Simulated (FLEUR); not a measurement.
# Magnetic state of Mn3GaC from several starts, part 2 of 3

A self-consistent run ends on one state, which hangs on the start. Several orders of Mn3GaC are started in FLEUR and their energies compared.

FLEUR MaX-R8.1; PBE; all-electron FLAPW, Dirac cores, scalar-relativistic bands.

So far. Step 2 (Order 1, typed as ferro +++): After 40 cycles the largest moment stands at 2.00 μB.

**3. Start 2: ferri ++-**

Another pattern of signs weighs the neighbour shells otherwise.

File inp.xml:

```
<?xml version="1.0" encoding="UTF-8" standalone="no"?>
<fleurInput fleurInputVersion="0.39">
   <comment>
      Mn3GaC
   </comment>
   <calculationSetup>
      <cutoffs Kmax="4.4" Gmax="13.2" GmaxXC="13.2" numbands="0"/>
      <scfLoop itmax="90" minDistance="0.00002" maxIterBroyd="15" imix="Anderson" alpha="0.05" precondParam="0.0" spinf="2.0" sdNocoIR="T"/>
      <coreElectrons ctail="T" frcor="F" kcrel="0" coretail_lmax="0"/>
      <xcFunctional name="pbe" relativisticCorrections="F"/>
      <magnetism jspins="2"/>
      <soc l_soc="F" theta="0.0" phi="0.0" spav="F"/>
      <expertModes spex="0" secvar="F"/>
      <geometryOptimization l_f="F" forcealpha="1.0" forcemix="BFGS" epsdisp="0.00001" epsforce="0.00001"/>
      <ldaU l_linMix="F" mixParam="0.05" spinf="1.0"/>
   </calculationSetup>
   <cell>
      <bzIntegration valenceElectrons="62.0" mode="hist" fermiSmearingEnergy="0.00183747">
         <kPointListSelection listName="default-1"/>
         <xi:include xmlns:xi="http://www.w3.org/2001/XInclude" href="kpts.xml"> </xi:include>
      </bzIntegration>
      <xi:include xmlns:xi="http://www.w3.org/2001/XInclude" href="sym.xml"> </xi:include>
      <bulkLattice scale="1.0">
         <bravaisMatrix>
            <row-1>    7.3623729814415997     0.0000000000000000     0.0000000000000000</row-1>
            <row-2>    0.0000000000000000     7.3623729814415997     0.0000000000000000</row-2>
            <row-3>    0.0000000000000000     0.0000000000000000     7.3623729814415997</row-3>
         </bravaisMatrix>
      </bulkLattice>
   </cell>
   <atomSpecies>
      <species name="Manganese 3.502" element="Mn" atomicNumber="25">
         <mtSphere radius="2.29" gridPoints="757" logIncrement="0.016"/>
         <atomicCutoffs lmax="8" lnonsphr="6"/>
         <electronConfig flipSpins="F">
            <coreConfig>(1s1/2) (2s1/2) (2p1/2) (2p3/2)</coreConfig>
            <valenceConfig>(3s1/2) (3p1/2) (3p3/2) (4s1/2) (3d3/2) (3d5/2)</valenceConfig>
            <stateOccupation state="(3d3/2)" spinUp="1.251" spinDown="0.749"/>
            <stateOccupation state="(3d5/2)" spinUp="3.0" spinDown="0.0"/>
         </electronConfig>
         <energyParameters s="4" p="4" d="3" f="4"/>
         <lo type="SCLO" l="0" n="3" eDeriv="0"/>
         <lo type="SCLO" l="1" n="3" eDeriv="0"/>
      </species>
      <species name="Manganese -3.502" element="Mn" atomicNumber="25">
         <mtSphere radius="2.29" gridPoints="757" logIncrement="0.016"/>
         <atomicCutoffs lmax="8" lnonsphr="6"/>
         <electronConfig flipSpins="F">
            <coreConfig>(1s1/2) (2s1/2) (2p1/2) (2p3/2)</coreConfig>
            <valenceConfig>(3s1/2) (3p1/2) (3p3/2) (4s1/2) (3d3/2) (3d5/2)</valenceConfig>
            <stateOccupation state="(3d3/2)" spinUp="0.749" spinDown="1.251"/>
            <stateOccupation state="(3d5/2)" spinUp="0.0" spinDown="3.0"/>
         </electronConfig>
         <energyParameters s="4" p="4" d="3" f="4"/>
         <lo type="SCLO" l="0" n="3" eDeriv="0"/>
         <lo type="SCLO" l="1" n="3" eDeriv="0"/>
      </species>
      <species name="Gallium (Ga)" element="Ga" atomicNumber="31">
         <mtSphere radius="2.78" gridPoints="919" logIncrement="0.014"/>
         <atomicCutoffs lmax="10" lnonsphr="8"/>
         <electronConfig flipSpins="F">
            <coreConfig>(1s1/2) (2s1/2) (2p1/2) (2p3/2) (3s1/2) (3p1/2) (3p3/2)</coreConfig>
            <valenceConfig>(4s1/2) (3d3/2) (3d5/2) (4p1/2) (4p3/2)</valenceConfig>
            <stateOccupation state="(4p1/2)" spinUp="0.166667" spinDown="0.166667"/>
            <stateOccupation state="(4p3/2)" spinUp="0.333333" spinDown="0.333333"/>
         </electronConfig>
         <energyParameters s="4" p="4" d="3" f="4"/>
      </species>
      <species name="Carbon (C)" element="C" atomicNumber="6">
         <mtSphere radius="1.3" gridPoints="431" logIncrement="0.024"/>
         <atomicCutoffs lmax="6" lnonsphr="4"/>
         <electronConfig flipSpins="F">
            <coreConfig>(1s1/2)</coreConfig>
            <valenceConfig>(2s1/2) (2p1/2) (2p3/2)</valenceConfig>
            <stateOccupation state="(2p1/2)" spinUp="0.333333" spinDown="0.333333"/>
            <stateOccupation state="(2p3/2)" spinUp="0.666667" spinDown="0.666667"/>
         </electronConfig>
         <energyParameters s="2" p="2" d="3" f="4"/>
      </species>
   </atomSpecies>
   <atomGroups>
      <atomGroup species="Manganese 3.502">
         <relPos label="                   1">.0000000000 1.000/2.000 1.000/2.000</relPos>
         <relPos label="                   2">1.000/2.000 .0000000000 1.000/2.000</relPos>
         <force calculate="T" relaxXYZ="TTT"/>
      </atomGroup>
      <atomGroup species="Manganese -3.502">
         <relPos label="                   3">1.000/2.000 1.000/2.000 .0000000000</relPos>
         <force calculate="T" relaxXYZ="TTT"/>
      </atomGroup>
      <atomGroup species="Gallium (Ga)">
         <relPos label="                   4">.0000000000 .0000000000 .0000000000</relPos>
         <force calculate="T" relaxXYZ="TTT"/>
      </atomGroup>
      <atomGroup species="Carbon (C)">
         <relPos label="                   5">1.000/2.000 1.000/2.000 1.000/2.000</relPos>
         <force calculate="T" relaxXYZ="TTT"/>
      </atomGroup>
   </atomGroups>
   <output dos="F" band="F" slice="F">
      <bandDOS minEnergy="-.5*Htr" maxEnergy="0.5*Htr" sigma="0.015" storeEVData="T"/>
      <plotting iplot="0" polar="F">
         <plot TwoD="T" vec1="  1.0  0.0  0.0" vec2="  0.0  1.0  0.0" vec3="  0.0  0.0  1.0" zero="  0.0  0.0  0.0" file="plot"/>
      </plotting>
      <moessbauerParams electricFieldGradient="F" isomerShift="F" coreHyperfine="F" valenceHyperfine="F"/>
   </output>
</fleurInput>
```

File crystal.txt:

```
Mn3GaC
&input film=F cartesian=F /
3.89600000000  0.00000000000  0.00000000000
0.00000000000  3.89600000000  0.00000000000
0.00000000000  0.00000000000  3.89600000000
1.8897261246
1.0 1.0 1.0

5
25 0.00000000000  0.50000000000  0.50000000000 : 3.502
25 0.50000000000  0.00000000000  0.50000000000 : 3.502
25 0.50000000000  0.50000000000  0.00000000000 : -3.502
31 0.00000000000  0.00000000000  0.00000000000
6 0.50000000000  0.50000000000  0.50000000000

&kpt div1=8 div2=8 div3=8 gamma=T /
```

Launch:

```console
OMP_NUM_THREADS=1 inpgen -f crystal.txt > inpgen.log  # inp.xml is then edited as shown
OMP_NUM_THREADS=1 mpirun -n 2 fleur_MPI > fleur.log
```

The log of the run:

```text
[banner, memory and clock lines left out]
Welcome to FLEUR        (www.flapw.de)
      MaX-Release 8.1          (www.max-centre.eu)

 ========== k-point set info ==========
 Selected k-point list: default-1
 k-point list type: mesh
 0 x 0 x 0
 Number of k points: 76

 ------------Calculation Setup---------------------------
 Number of PE/node        :            2
 Number of OMP-threads    :            1
 k-points in parallel     :            2
 pe's per k-point         :            1
 No of k-point loops      :           38
 Eigenvalue solver        :       lapack
 Number of basis functions:          622
 Approximate size of matrices (H+S) per k-point:         0.006 GB
 Iteration:     1   Distance:      23.26016191 me/bohr^3
 Iteration:     2   Distance:      19.48444478 me/bohr^3
 Iteration:     3   Distance:      10.35619785 me/bohr^3
 Iteration:     4   Distance:       9.99500353 me/bohr^3
 Iteration:     5   Distance:       8.71300145 me/bohr^3
 Iteration:     6   Distance:       7.51874485 me/bohr^3
 Iteration:     7   Distance:       5.73273326 me/bohr^3
 Iteration:     8   Distance:       5.11809434 me/bohr^3
 Iteration:     9   Distance:       5.18540686 me/bohr^3
 Iteration:    10   Distance:       5.19566025 me/bohr^3
[... 24 iterations left out ...]
 Iteration:    35   Distance:       0.00297856 me/bohr^3
 Iteration:    36   Distance:       0.00235056 me/bohr^3
 Iteration:    37   Distance:       0.00106228 me/bohr^3
 Iteration:    38   Distance:       0.00042488 me/bohr^3
 Iteration:    39   Distance:       0.00025878 me/bohr^3
 Iteration:    40   Distance:       0.00009508 me/bohr^3
 Iteration:    41   Distance:       0.00004710 me/bohr^3
 Iteration:    42   Distance:       0.00003170 me/bohr^3
 Iteration:    43   Distance:       0.00002093 me/bohr^3
 Iteration:    44   Distance:       0.00001911 me/bohr^3

 ********************************************************************
 Run finished successfully
 Stop message:
   all done
 ********************************************************************

--- out.xml (last complete iteration) ---
<iteration numberForCurrentRun="   44" overallNumber="   44">
         [... left out ...]
         <bandgap value="0.0050971472" units="eV"/>
         <sumValenceSingleParticleEnergies value="-31.3794395909" units="Htr"/>
         <FermiEnergy value="0.4346814807" units="Htr"/>
         <valenceDensity>
            <mtCharges spin="1">
               <mtCharge atomType="1" total="7.7060500" s="1.1544583" p="3.1904889" d="3.3374400" f="0.0181437"/>
               <mtCharge atomType="2" total="5.6781481" s="1.1318674" p="3.1736266" d="1.3474140" f="0.0189328"/>
               <mtCharge atomType="3" total="6.3180535" s="0.5747095" p="0.6480601" d="5.0536304" f="0.0297656"/>
               <mtCharge atomType="4" total="0.9152754" s="0.3241957" p="0.5820361" d="0.0082351" f="0.0007226"/>
            </mtCharges>
            <mtCharges spin="2">
               <mtCharge atomType="1" total="6.1293257" s="1.1372504" p="3.1780907" d="1.7887858" f="0.0190463"/>
               <mtCharge atomType="2" total="8.1381721" s="1.1644598" p="3.1997602" d="3.7502094" f="0.0183125"/>
               <mtCharge atomType="3" total="6.3693705" s="0.5865685" p="0.6951766" d="5.0489056" f="0.0280173"/>
               <mtCharge atomType="4" total="0.9327667" s="0.3261685" p="0.5976262" d="0.0081647" f="0.0007264"/>
            </mtCharges>
            <spinDependentCharge spin="1" total="31.3069565" interstitial="2.9833795" mtSpheres="28.3235770"/>
            <spinDependentCharge spin="2" total="30.6930435" interstitial="2.9940828" mtSpheres="27.6989607"/>
            <totalCharge value="62.0000000000"/>
         </valenceDensity>
         [... left out ...]
         <magneticMomentsInMTSpheres units="muBohr">
            <globalMagMoment atomType="1" vec="0.00000   0.00000   1.57672"/>
            <localMagMoment atomType="1" vec="0.00000   0.00000   1.57672"/>
            <globalMagMoment atomType="2" vec="0.00000   0.00000  -2.46002"/>
            <localMagMoment atomType="2" vec="0.00000   0.00000  -2.46002"/>
            <globalMagMoment atomType="3" vec="0.00000   0.00000  -0.05132"/>
            <localMagMoment atomType="3" vec="0.00000   0.00000  -0.05132"/>
            <globalMagMoment atomType="4" vec="0.00000   0.00000  -0.01749"/>
            <localMagMoment atomType="4" vec="0.00000   0.00000  -0.01749"/>
         </magneticMomentsInMTSpheres>
         [... left out ...]
         <totalEnergy value="    -5458.2003641012" units="Htr">
            <sumOfEigenvalues value="    -3136.5509833106">
               <coreElectrons value="-3105.1715437197"/>
               <valenceElectrons value="-31.3794395909"/>
            </sumOfEigenvalues>
            <densityCoulombPotentialIntegral value="-8367.7075442365"/>
            <densityEffectivePotentialIntegral value="-8676.7289296840"/>
            <chargeDenXCDenIntegral value="-238.0516727562"/>
            <FockExchangeEnergyValence value="0.0000000000"/>
            <FockExchangeEnergyCore value="0.0000000000"/>
         [... left out ...]
            <tkbTimesEntropy value="0.0011582141"/>
            <freeEnergy value="-5458.2015223153"/>
            <extrapolationTo0K value="-5458.2009432083"/>
         </totalEnergy>
         <densityConvergence units="me/bohr^3">
            <chargeDensity spin="1" distance="0.0000106705"/>
            <chargeDensity spin="2" distance="0.0000092146"/>
            <overallChargeDensity distance="0.0000056802"/>
            <spinDensity distance="0.0000191122"/>
         </densityConvergence>
      </iteration>
```

It took 9.8 min on 2 MPI ranks of Arm Neoverse V1, shared host; peak memory 0.22 GiB; 20 min of CPU time.

Spin moment in the muffin-tin sphere by atom:

```csv
atom,spin moment in the muffin-tin sphere (μB)
Mn1,1.58
Mn2,1.58
Mn3,-2.46
Ga4,-0.05
C5,-0.02
```

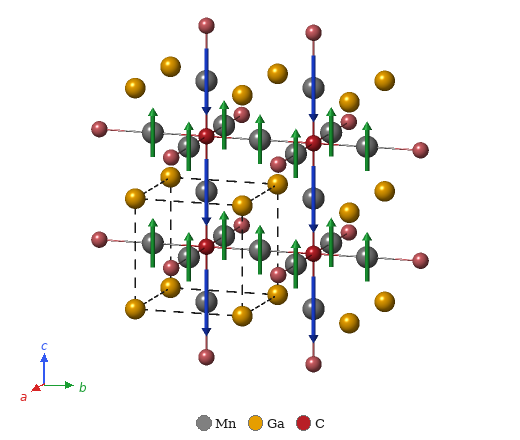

Spin moment in the muffin-tin sphere as arrows, the longest 2.46 μB. Up and down stand for the sign. Arrows give size and sign along the axis of quantisation, drawn up and down the page. The two directions have two colours. 1×2×2 cells are drawn. Some periodic images of atoms are drawn too.

Read from the output:

| Quantity | Value |
| --- | --- |
| free energy | -148525.2298 eV |
| program's band gap on this mesh (in a metal only a level spacing) | 0.005097 eV |
| magnetization | 0.6139 μB |
| final state | ferrimagnetic |

It lies 16.8 meV a seeded atom over the first start, and its largest moment is 2.46 μB against 2.00 μB.

**4. Order 3, typed as no spin polarisation**

A spinless run gives the zero against which the gain from the moments is read.

inp.xml, as its differences from that of step 3:

```diff
@@ -10,3 +10,3 @@
       <xcFunctional name="pbe" relativisticCorrections="F"/>
-      <magnetism jspins="2"/>
+      <magnetism jspins="1"/>
       <soc l_soc="F" theta="0.0" phi="0.0" spav="F"/>
@@ -31,3 +31,3 @@
    <atomSpecies>
-      <species name="Manganese 3.502" element="Mn" atomicNumber="25">
+      <species name="Manganese (Mn)" element="Mn" atomicNumber="25">
          <mtSphere radius="2.29" gridPoints="757" logIncrement="0.016"/>
@@ -37,17 +37,4 @@
             <valenceConfig>(3s1/2) (3p1/2) (3p3/2) (4s1/2) (3d3/2) (3d5/2)</valenceConfig>
-            <stateOccupation state="(3d3/2)" spinUp="1.251" spinDown="0.749"/>
-            <stateOccupation state="(3d5/2)" spinUp="3.0" spinDown="0.0"/>
-         </electronConfig>
-         <energyParameters s="4" p="4" d="3" f="4"/>
-         <lo type="SCLO" l="0" n="3" eDeriv="0"/>
-         <lo type="SCLO" l="1" n="3" eDeriv="0"/>
-      </species>
-      <species name="Manganese -3.502" element="Mn" atomicNumber="25">
-         <mtSphere radius="2.29" gridPoints="757" logIncrement="0.016"/>
-         <atomicCutoffs lmax="8" lnonsphr="6"/>
-         <electronConfig flipSpins="F">
-            <coreConfig>(1s1/2) (2s1/2) (2p1/2) (2p3/2)</coreConfig>
-            <valenceConfig>(3s1/2) (3p1/2) (3p3/2) (4s1/2) (3d3/2) (3d5/2)</valenceConfig>
-            <stateOccupation state="(3d3/2)" spinUp="0.749" spinDown="1.251"/>
-            <stateOccupation state="(3d5/2)" spinUp="0.0" spinDown="3.0"/>
+            <stateOccupation state="(3d3/2)" spinUp="1.000000" spinDown="1.000000"/>
+            <stateOccupation state="(3d5/2)" spinUp="1.500000" spinDown="1.500000"/>
          </electronConfig>
@@ -81,8 +68,5 @@
    <atomGroups>
-      <atomGroup species="Manganese 3.502">
+      <atomGroup species="Manganese (Mn)">
          <relPos label="                   1">.0000000000 1.000/2.000 1.000/2.000</relPos>
          <relPos label="                   2">1.000/2.000 .0000000000 1.000/2.000</relPos>
-         <force calculate="T" relaxXYZ="TTT"/>
-      </atomGroup>
-      <atomGroup species="Manganese -3.502">
          <relPos label="                   3">1.000/2.000 1.000/2.000 .0000000000</relPos>
```

File crystal.txt:

```
Mn3GaC
&input film=F cartesian=F /
3.89600000000  0.00000000000  0.00000000000
0.00000000000  3.89600000000  0.00000000000
0.00000000000  0.00000000000  3.89600000000
1.8897261246
1.0 1.0 1.0

5
25 0.00000000000  0.50000000000  0.50000000000
25 0.50000000000  0.00000000000  0.50000000000
25 0.50000000000  0.50000000000  0.00000000000
31 0.00000000000  0.00000000000  0.00000000000
6 0.50000000000  0.50000000000  0.50000000000

&kpt div1=8 div2=8 div3=8 gamma=T /
```

The log of the run:

```text
[banner, memory and clock lines left out]
Welcome to FLEUR        (www.flapw.de)
      MaX-Release 8.1          (www.max-centre.eu)

 ========== k-point set info ==========
 Selected k-point list: default-1
 k-point list type: mesh
 0 x 0 x 0
 Number of k points: 36

 [... set-up left out ...]
 Iteration:     1   Distance:      22.75777963 me/bohr^3
 Iteration:     2   Distance:      19.23581689 me/bohr^3
 Iteration:     3   Distance:       8.94644927 me/bohr^3
 Iteration:     4   Distance:       7.93877940 me/bohr^3
 Iteration:     5   Distance:       6.21811819 me/bohr^3
[...]
<FermiEnergy value="0.4244848325" units="Htr"/>
         [... left out ...]
         <totalEnergy value="    -5458.1760816347" units="Htr">
            <sumOfEigenvalues value="    -3137.2989723303">
               <coreElectrons value="-3105.6559851381"/>
               <valenceElectrons value="-31.6429871922"/>
            </sumOfEigenvalues>
         [... left out ...]
            <freeEnergy value="-5458.1793278166"/>
            <extrapolationTo0K value="-5458.1777047257"/>
         </totalEnergy>
         <densityConvergence units="me/bohr^3">
            <chargeDensity spin="1" distance="0.0000137666"/>
         </densityConvergence>
      </iteration>
```

The job ended after 69 s (2 MPI ranks; peak memory 0.15 GiB).

Numbers from this step:

```yaml
free_energy: -148524.6259 eV
program_s_band_gap_on_this_mesh_in_a_metal_only_a_level_spacing: 0.003198 eV
final_state: non-magnetic (no spin polarisation)
```

It lies 218 meV a seeded atom over the first start.

(Continued in part 3 of 3.)

[Logs and program files are shortened in this print: banners, set-up blocks, solver, clock and traceback lines can be left out without a mark of their own.]

[Logs are printed without paths, hosts, clocks, repeated set-up lines and the standing remarks that a program may print on its own settings, such as how far it seeks lower states.]

[Hosts, paths, dates, database ids (printed as entryN), source tags and the programs' standing remarks are cut or masked in the printed files.]

[Where a cell is said to come from a database of computed structures, the database is the Materials Project.]
